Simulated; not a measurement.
# C₄H₇N: geometry at several levels

Aim: geometry at several levels, for C₄H₇N, with the cost of each level.

Method: the levels named in each step.

**The experiment to reproduce.**

NIST CCCBDB Release 22 (SRD 101), experimental dipoles reports, for the gas of C4H7N: dipole moment 4.07 D.

How close the calculation comes is told below.

## Step 1: Starting point

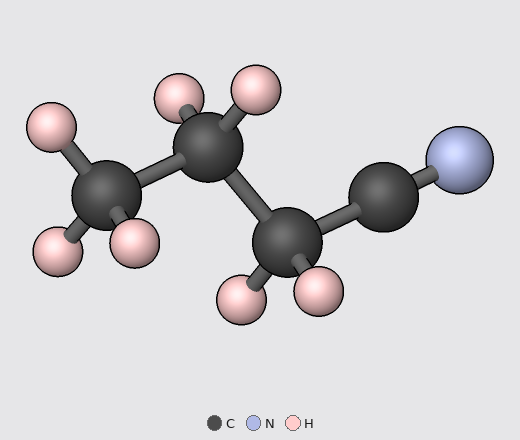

Start, viewed from a chosen angle; carbon dark grey, nitrogen light blue, hydrogen pink.

Structure file:

```xyz
12

C    -2.2506   -0.7953   -0.3720
C    -1.1050    0.1495   -0.0322
C     0.2490   -0.5637   -0.1448
C     1.3351    0.3243    0.1795
N     2.1870    1.0405    0.4407
H    -2.1564   -1.1667   -1.3839
H    -3.2037   -0.2801   -0.2826
H    -2.2594   -1.6507    0.3109
H    -1.2246    0.5221    0.9940
H    -1.1217    1.0059   -0.7003
H     0.2897   -1.4176    0.5370
H     0.3932   -0.9312   -1.1662
```

## Step 2: A rough first relaxation, PBE-D4/def2-SVP

This run stands in another session on the same molecule. It ended at:

```xyz
12

C    -2.2679   -0.8014   -0.3707
C    -1.1186    0.1456   -0.0277
C     0.2565   -0.5454   -0.1388
C     1.3796    0.3340    0.1835
N     2.2641    1.0554    0.4466
H    -2.1802   -1.1875   -1.4077
H    -3.2468   -0.2892   -0.2861
H    -2.2887   -1.6779    0.3100
H    -1.2388    0.5419    1.0024
H    -1.1316    1.0288   -0.7006
H     0.2988   -1.4275    0.5373
H     0.4061   -0.9399   -1.1679
```

## Step 3: Relaxation, HF/STO-3G

File input.yaml:

```yaml
crystal:
  periodic: [false, false, false]
  atoms:
    - { symbol: C, position_ang: [-2.26789692, -0.80144792, -0.37073759] }
    - { symbol: C, position_ang: [-1.11857628, 0.14564234, -0.02773214] }
    - { symbol: C, position_ang: [0.25651811, -0.54535011, -0.13879358] }
    - { symbol: C, position_ang: [1.37956897, 0.33398601, 0.18352586] }
    - { symbol: "N", position_ang: [2.26405033, 1.05541536, 0.44661021] }
    - { symbol: H, position_ang: [-2.1802149, -1.18753966, -1.40772282] }
    - { symbol: H, position_ang: [-3.24678503, -0.28922567, -0.28614936] }
    - { symbol: H, position_ang: [-2.28867149, -1.67788169, 0.30999713] }
    - { symbol: H, position_ang: [-1.23877529, 0.54189213, 1.00244034] }
    - { symbol: H, position_ang: [-1.13164668, 1.02881032, -0.70061105] }
    - { symbol: H, position_ang: [0.29879057, -1.42753889, 0.5373046] }
    - { symbol: H, position_ang: [0.4060886, -0.93988221, -1.1679116] }
basis:
  gaussian: { orbitals: STO-3G }
hamiltonian:
  xc: hf
relax:
  f_tol: 0.002
  max_steps: 150
```

Command:

```sh
$ dft run input.yaml --threads 4 --pin off --max-ram 10240MiB --backend cpu --events-out ev --progress --plain --runs-dir out
```

Standard output:

```text
Warning: RAYON_NUM_THREADS=4 ignored (pool sized by the plan → 4); use --threads N
The last accepted step is kept in <dir> (removed where the run ends without a failure and the disk answers)
Engine: dft, x86_64-unknown-linux-gnu
Functional definition: HF
  exchange = exact_x
  correlation = 0
483 factors; integrals over basis functions are off by at most 1.4e-5 eV
mean field evaluation 1: about -5640.3120 eV, gradient 3.6e1 eV
mean field evaluation 2: about -5640.4577 eV, gradient 3.6e1 eV
mean field evaluation 4: about -5644.3667 eV, gradient 2.7e0 eV
mean field evaluation 8: about -5644.4000 eV, gradient 5.3e-2 eV
mean field -5644.39997329 eV, -207.4278731066 hartree, gradient 4.9e-5 eV, S^2 0.000000; 0 other end points of the search recorded, 0 dependent functions left out
the calculation of the forces begins
reference -5644.39997329 eV, -207.4278731066 hartree; 19, 19 occupied and 13, 13 virtual orbitals, 483 factors
relax step   1: F+E_penalty+E_count = -5644.39997329 eV  Δ(F+E_penalty+E_count) = +0.000e0 eV  max|allowed force component| = 2.837e0 eV/Å  Δτ_max = 0.0000 Å  (25 SCF iters, accepted)
these checks for a lower state are left out or cut short: starts, cluster_reference, orbital_swaps, neighbouring_geometries, increment
483 factors; integrals over basis functions are off by at most 1.4e-5 eV
mean field evaluation 16: about -5644.5232 eV, gradient 2.2e-5 eV
mean field -5644.52317930 eV, -207.4324008440 hartree, gradient 2.2e-5 eV, S^2 0.000000; 0 other end points of the search recorded, 0 dependent functions left out
the calculation of the forces begins
reference -5644.52317930 eV, -207.4324008440 hartree; 19, 19 occupied and 13, 13 virtual orbitals, 483 factors
relax step   2: F+E_penalty+E_count = -5644.52317930 eV  Δ(F+E_penalty+E_count) = -1.232e-1 eV  max|allowed force component| = 9.116e-1 eV/Å  Δτ_max = 0.0238 Å  (27 SCF iters, accepted)
these checks for a lower state are left out or cut short: starts, cluster_reference, orbital_swaps, neighbouring_geometries, increment
483 factors; integrals over basis functions are off by at most 1.4e-5 eV
mean field -5644.52872635 eV, -207.4326046945 hartree, gradient 9.6e-6 eV, S^2 0.000000; 0 other end points of the search recorded, 0 dependent functions left out
the calculation of the forces begins
reference -5644.52872635 eV, -207.4326046945 hartree; 19, 19 occupied and 13, 13 virtual orbitals, 483 factors
relax step   3: F+E_penalty+E_count = -5644.52872635 eV  Δ(F+E_penalty+E_count) = -5.547e-3 eV  max|allowed force component| = 5.795e-2 eV/Å  Δτ_max = 0.0108 Å  (28 SCF iters, accepted)
these checks for a lower state are left out or cut short: starts, cluster_reference, orbital_swaps, neighbouring_geometries, increment
483 factors; integrals over basis functions are off by at most 1.4e-5 eV
mean field -5644.52880420 eV, -207.4326075554 hartree, gradient 9.6e-6 eV, S^2 0.000000; 0 other end points of the search recorded, 0 dependent functions left out
the calculation of the forces begins
reference -5644.52880420 eV, -207.4326075554 hartree; 19, 19 occupied and 13, 13 virtual orbitals, 483 factors
relax step   4: F+E_penalty+E_count = -5644.52880420 eV  Δ(F+E_penalty+E_count) = -7.785e-5 eV  max|allowed force component| = 2.294e-2 eV/Å  Δτ_max = 0.0013 Å  (28 SCF iters, accepted)
these checks for a lower state are left out or cut short: starts, cluster_reference, orbital_swaps, neighbouring_geometries, increment
483 factors; integrals over basis functions are off by at most 1.4e-5 eV
mean field evaluation 32: about -5644.3894 eV, gradient 3.2e-1 eV
mean field -5644.52883848 eV, -207.4326088151 hartree, gradient 9.6e-6 eV, S^2 0.000000; 0 other end points of the search recorded, 0 dependent functions left out
the calculation of the forces begins
reference -5644.52883848 eV, -207.4326088151 hartree; 19, 19 occupied and 13, 13 virtual orbitals, 483 factors
relax step   5: F+E_penalty+E_count = -5644.52883848 eV  Δ(F+E_penalty+E_count) = -3.428e-5 eV  max|allowed force component| = 1.104e-2 eV/Å  Δτ_max = 0.0041 Å  (28 SCF iters, accepted)
these checks for a lower state are left out or cut short: starts, cluster_reference, orbital_swaps, neighbouring_geometries, increment
483 factors; integrals over basis functions are off by at most 1.4e-5 eV
mean field -5644.52884474 eV, -207.4326090453 hartree, gradient 9.5e-6 eV, S^2 0.000000; 0 other end points of the search recorded, 0 dependent functions left out
the calculation of the forces begins
reference -5644.52884474 eV, -207.4326090453 hartree; 19, 19 occupied and 13, 13 virtual orbitals, 483 factors
relax step   6: F+E_penalty+E_count = -5644.52884474 eV  Δ(F+E_penalty+E_count) = -6.264e-6 eV  max|allowed force component| = 3.015e-3 eV/Å  Δτ_max = 0.0010 Å  (28 SCF iters, accepted)
these checks for a lower state are left out or cut short: starts, cluster_reference, orbital_swaps, neighbouring_geometries, increment
483 factors; integrals over basis functions are off by at most 1.4e-5 eV
mean field -5644.52884508 eV, -207.4326090576 hartree, gradient 9.5e-6 eV, S^2 0.000000; 0 other end points of the search recorded, 0 dependent functions left out
the calculation of the forces begins
reference -5644.52884508 eV, -207.4326090576 hartree; 19, 19 occupied and 13, 13 virtual orbitals, 483 factors
relax step   7: F+E_penalty+E_count = -5644.52884508 eV  Δ(F+E_penalty+E_count) = -3.359e-7 eV  max|allowed force component| = 3.513e-4 eV/Å  Δτ_max = 0.0002 Å  (29 SCF iters, accepted)
483 factors; integrals over basis functions are off by at most 1.4e-5 eV
mean field evaluation 64: about -5644.5290 eV, gradient 6.4e-1 eV
mean field -5644.52884508 eV, -207.4326090576 hartree, gradient 9.5e-6 eV, S^2 0.000000; 1 other end points of the search recorded, 0 dependent functions left out
the calculation of the forces begins
reference -5644.52884508 eV, -207.4326090576 hartree; 19, 19 occupied and 13, 13 virtual orbitals, 483 factors
Total energy: -5644.52884508 eV, -207.4326090576 hartree
Atom 0 at    -2.277669    -0.805735    -0.372683 Å, force    -0.000351    -0.000113    -0.000058 eV/Å
Atom 1 at    -1.116873     0.146135    -0.027366 Å, force     0.000045    -0.000066    -0.000006 eV/Å
Atom 2 at     0.255986    -0.564569    -0.144023 Å, force     0.000014    -0.000092    -0.000027 eV/Å
Atom 3 at     1.387522     0.349408     0.188628 Å, force     0.000040     0.000176     0.000053 eV/Å
Atom 4 at     2.257338     1.062911     0.447464 Å, force    -0.000133    -0.000095    -0.000037 eV/Å
Atom 5 at    -2.183358    -1.174487    -1.389789 Å, force     0.000005     0.000064    -0.000009 eV/Å
Atom 6 at    -3.226942    -0.286246    -0.284011 Å, force    -0.000103     0.000058     0.000016 eV/Å
Atom 7 at    -2.289928    -1.657759     0.300578 Å, force     0.000011     0.000047     0.000042 eV/Å
Atom 8 at    -1.237688     0.521467     0.986996 Å, force     0.000079     0.000018    -0.000064 eV/Å
Atom 9 at    -1.131482     1.003194    -0.697916 Å, force     0.000080    -0.000022     0.000065 eV/Å
Atom 10 at     0.294511    -1.420289     0.531081 Å, force     0.000144    -0.000006     0.000070 eV/Å
Atom 11 at     0.401034    -0.937150    -1.158739 Å, force     0.000169     0.000031    -0.000044 eV/Å
Dipole moment:    -0.544923    -0.386506    -0.144860 e Å
```

Run time: 5.6 s. Hardware: 4 threads of Intel Xeon at 2.50GHz (Skylake/Cascade Lake), shared host; peak memory 0.1 GiB.

Step by step:

```
step  E - E(step 1) (eV)  largest force component (eV/Å)
   1              0.0000                          2.8365
   2             -0.1232                          0.9116
   3             -0.1288                          0.0579
   4             -0.1288                          0.0229
   5             -0.1289                          0.0110
   6             -0.1289                          0.0030
   7             -0.1289                          0.0004
```

Step 1 is the start.

Before: Bond lengths: C1–C2 1.528 Å, C2–C3 1.543 Å, C3–C4 1.462 Å, C4–N5 1.171 Å, C1–H6 1.110 Å, C1–H7 1.108 Å, C1–H8 1.110 Å, C2–H9 1.110 Å, C2–H10 1.110 Å, C3–H11 1.112 Å, C3–H12 1.112 Å. Angles (14 of 19 angles, heavy atoms first): C1–C2–C3 112.1°, C2–C3–C4 113.5°, C3–C4–N5 178.9°, C1–C2–H9 110.4°, C1–C2–H10 110.4°, C3–C2–H9 108.9°, C3–C2–H10 108.8°, C2–C1–H6 111.5°, C2–C1–H7 111.1°, C2–C1–H8 111.5°, C2–C3–H11 110.2°, C2–C3–H12 110.2°, C4–C3–H11 108.3°, C4–C3–H12 108.3°.

After: Bond lengths: C1–C2 1.540 Å, C2–C3 1.550 Å, C3–C4 1.492 Å, C4–N5 1.154 Å, C1–H6 1.086 Å, C1–H7 1.086 Å, C1–H8 1.086 Å, C2–H9 1.088 Å, C2–H10 1.088 Å, C3–H11 1.091 Å, C3–H12 1.091 Å. Angles (14 of 19 angles, heavy atoms first): C1–C2–C3 111.5°, C2–C3–C4 112.0°, C3–C4–N5 179.6°, C1–C2–H9 109.8°, C1–C2–H10 109.8°, C3–C2–H9 109.1°, C3–C2–H10 109.1°, C2–C1–H6 110.8°, C2–C1–H7 110.2°, C2–C1–H8 110.8°, C2–C3–H11 110.1°, C2–C3–H12 110.1°, C4–C3–H11 108.4°, C4–C3–H12 108.4°.

## Step 4: Relaxation, HF/6-31G*

Changes to input.yaml since step 3:

```diff
@@ -16,3 +16,3 @@
 basis:
-  gaussian: { orbitals: STO-3G }
+  gaussian: { orbitals: "6-31G*" }
 hamiltonian:
```

Command:

```sh
$ dft run input.yaml --threads 4 --pin off --max-ram 10240MiB --backend cpu --events-out ev --progress --plain --runs-dir out
```

Standard output:

```text
Warning: RAYON_NUM_THREADS=4 ignored (pool sized by the plan → 4); use --threads N
[... 5 set-up lines as earlier in the session ...]
1051 factors; integrals over basis functions are off by at most 4.1e-4 eV
mean field evaluation 1: about -5710.4774 eV, gradient 3.6e1 eV
mean field evaluation 2: about -5710.5690 eV, gradient 3.6e1 eV
mean field evaluation 4: about -5714.0647 eV, gradient 5.1e0 eV
mean field evaluation 8: about -5714.1579 eV, gradient 1.2e-1 eV
mean field -5714.15793655 eV, -209.9914309728 hartree, gradient 1.8e-5 eV, S^2 0.000000; 0 other end points of the search recorded, 0 dependent functions left out
the calculation of the forces begins
reference -5714.15793655 eV, -209.9914309728 hartree; 19, 19 occupied and 70, 70 virtual orbitals, 1051 factors
relax step   1: F+E_penalty+E_count = -5714.15793655 eV  Δ(F+E_penalty+E_count) = +0.000e0 eV  max|allowed force component| = 3.783e0 eV/Å  Δτ_max = 0.0000 Å  (36 SCF iters, accepted)
these checks for a lower state are left out or cut short: starts, cluster_reference, orbital_swaps, neighbouring_geometries, increment
1051 factors; integrals over basis functions are off by at most 3.8e-4 eV
mean field evaluation 16: about -5714.3239 eV, gradient 6.8e-4 eV
mean field -5714.32394918 eV, -209.9975318245 hartree, gradient 5.3e-5 eV, S^2 0.000000; 0 other end points of the search recorded, 0 dependent functions left out
the calculation of the forces begins
reference -5714.32394918 eV, -209.9975318245 hartree; 19, 19 occupied and 70, 70 virtual orbitals, 1051 factors
relax step   2: F+E_penalty+E_count = -5714.32394918 eV  Δ(F+E_penalty+E_count) = -1.660e-1 eV  max|allowed force component| = 8.877e-1 eV/Å  Δτ_max = 0.0534 Å  (34 SCF iters, accepted)
these checks for a lower state are left out or cut short: starts, cluster_reference, orbital_swaps, neighbouring_geometries, increment
1051 factors; integrals over basis functions are off by at most 3.8e-4 eV
mean field -5714.33344392 eV, -209.9978807499 hartree, gradient 4.5e-5 eV, S^2 0.000000; 0 other end points of the search recorded, 0 dependent functions left out
the calculation of the forces begins
reference -5714.33344392 eV, -209.9978807499 hartree; 19, 19 occupied and 70, 70 virtual orbitals, 1051 factors
relax step   3: F+E_penalty+E_count = -5714.33344392 eV  Δ(F+E_penalty+E_count) = -9.495e-3 eV  max|allowed force component| = 8.899e-2 eV/Å  Δτ_max = 0.0107 Å  (34 SCF iters, accepted)
these checks for a lower state are left out or cut short: starts, cluster_reference, orbital_swaps, neighbouring_geometries, increment
1051 factors; integrals over basis functions are off by at most 3.8e-4 eV
mean field evaluation 32: about -5714.3336 eV, gradient 8.6e-6 eV
mean field -5714.33364726 eV, -209.9978882222 hartree, gradient 8.6e-6 eV, S^2 0.000000; 0 other end points of the search recorded, 0 dependent functions left out
the calculation of the forces begins
reference -5714.33364726 eV, -209.9978882222 hartree; 19, 19 occupied and 70, 70 virtual orbitals, 1051 factors
relax step   4: F+E_penalty+E_count = -5714.33364726 eV  Δ(F+E_penalty+E_count) = -2.033e-4 eV  max|allowed force component| = 3.447e-2 eV/Å  Δτ_max = 0.0023 Å  (28 SCF iters, accepted)
these checks for a lower state are left out or cut short: starts, cluster_reference, orbital_swaps, neighbouring_geometries, increment
1051 factors; integrals over basis functions are off by at most 3.8e-4 eV
mean field -5714.33369660 eV, -209.9978900357 hartree, gradient 2.1e-5 eV, S^2 0.000000; 0 other end points of the search recorded, 0 dependent functions left out
the calculation of the forces begins
reference -5714.33369660 eV, -209.9978900357 hartree; 19, 19 occupied and 70, 70 virtual orbitals, 1051 factors
relax step   5: F+E_penalty+E_count = -5714.33369660 eV  Δ(F+E_penalty+E_count) = -4.935e-5 eV  max|allowed force component| = 4.883e-3 eV/Å  Δτ_max = 0.0028 Å  (27 SCF iters, accepted)
these checks for a lower state are left out or cut short: starts, cluster_reference, orbital_swaps, neighbouring_geometries, increment
1051 factors; integrals over basis functions are off by at most 3.8e-4 eV
mean field -5714.33370106 eV, -209.9978901993 hartree, gradient 2.4e-5 eV, S^2 0.000000; 0 other end points of the search recorded, 0 dependent functions left out
the calculation of the forces begins
reference -5714.33370106 eV, -209.9978901993 hartree; 19, 19 occupied and 70, 70 virtual orbitals, 1051 factors
relax step   6: F+E_penalty+E_count = -5714.33370106 eV  Δ(F+E_penalty+E_count) = -4.452e-6 eV  max|allowed force component| = 1.418e-3 eV/Å  Δτ_max = 0.0018 Å  (26 SCF iters, accepted)
1051 factors; integrals over basis functions are off by at most 3.8e-4 eV
mean field -5714.33370106 eV, -209.9978901993 hartree, gradient 2.4e-5 eV, S^2 0.000000; 1 other end points of the search recorded, 0 dependent functions left out
the calculation of the forces begins
reference -5714.33370106 eV, -209.9978901993 hartree; 19, 19 occupied and 70, 70 virtual orbitals, 1051 factors
Total energy: -5714.33370106 eV, -209.9978901993 hartree
Atom 0 at    -2.262658    -0.800220    -0.370157 Å, force    -0.000197     0.000403     0.000104 eV/Å
Atom 1 at    -1.112591     0.144153    -0.027667 Å, force     0.000325    -0.000454    -0.000102 eV/Å
Atom 2 at     0.248494    -0.557178    -0.142384 Å, force    -0.001418     0.000233     0.000054 eV/Å
Atom 3 at     1.369604     0.340145     0.184862 Å, force     0.001369     0.000217     0.000009 eV/Å
Atom 4 at     2.225816     1.040865     0.439167 Å, force     0.000006     0.000288     0.000147 eV/Å
Atom 5 at    -2.177129    -1.173684    -1.386300 Å, force    -0.000076    -0.000016    -0.000089 eV/Å
Atom 6 at    -3.215733    -0.289974    -0.284373 Å, force     0.000071    -0.000628    -0.000175 eV/Å
Atom 7 at    -2.283369    -1.655430     0.298815 Å, force    -0.000084    -0.000082     0.000057 eV/Å
Atom 8 at    -1.231985     0.524961     0.981179 Å, force     0.000028    -0.000062     0.001104 eV/Å
Atom 9 at    -1.126617     1.002908    -0.690526 Å, force     0.000203     0.000527    -0.000965 eV/Å
Atom 10 at     0.296483    -1.409401     0.526685 Å, force    -0.000117    -0.000208    -0.000114 eV/Å
Atom 11 at     0.402134    -0.930264    -1.149082 Å, force    -0.000111    -0.000218    -0.000031 eV/Å
Dipole moment:    -0.715328    -0.491876    -0.185726 e Å
```

It took 11 s on 4 threads of Intel Xeon at 2.50GHz (Skylake/Cascade Lake), shared host; peak memory 0.17 GiB.

Relaxation path:

```csv
step,E - E(step 1) (eV),largest force component (eV/Å)
1,0.0000,3.7828
2,-0.1660,0.8877
3,-0.1755,0.0890
4,-0.1757,0.0345
5,-0.1758,0.0049
6,-0.1758,0.0014
```

Step 1 is the start.

Before: Bond lengths: C1–C2 1.528 Å, C2–C3 1.543 Å, C3–C4 1.462 Å, C4–N5 1.171 Å, C1–H6 1.110 Å, C1–H7 1.108 Å, C1–H8 1.110 Å, C2–H9 1.110 Å, C2–H10 1.110 Å, C3–H11 1.112 Å, C3–H12 1.112 Å. Angles (14 of 19 angles, heavy atoms first): C1–C2–C3 112.1°, C2–C3–C4 113.5°, C3–C4–N5 178.9°, C1–C2–H9 110.4°, C1–C2–H10 110.4°, C3–C2–H9 108.9°, C3–C2–H10 108.8°, C2–C1–H6 111.5°, C2–C1–H7 111.1°, C2–C1–H8 111.5°, C2–C3–H11 110.2°, C2–C3–H12 110.2°, C4–C3–H11 108.3°, C4–C3–H12 108.3°.

After: Bond lengths: C1–C2 1.527 Å, C2–C3 1.535 Å, C3–C4 1.473 Å, C4–N5 1.135 Å, C1–H6 1.086 Å, C1–H7 1.084 Å, C1–H8 1.086 Å, C2–H9 1.085 Å, C2–H10 1.085 Å, C3–H11 1.085 Å, C3–H12 1.085 Å. Angles (14 of 19 angles, heavy atoms first): C1–C2–C3 111.6°, C2–C3–C4 112.3°, C3–C4–N5 179.4°, C1–C2–H9 110.0°, C1–C2–H10 110.0°, C3–C2–H9 109.1°, C3–C2–H10 109.1°, C2–C1–H6 111.3°, C2–C1–H7 110.7°, C2–C1–H8 111.3°, C2–C3–H11 110.6°, C2–C3–H12 110.6°, C4–C3–H11 107.9°, C4–C3–H12 107.9°.

(Continued in part 2 of 2.)
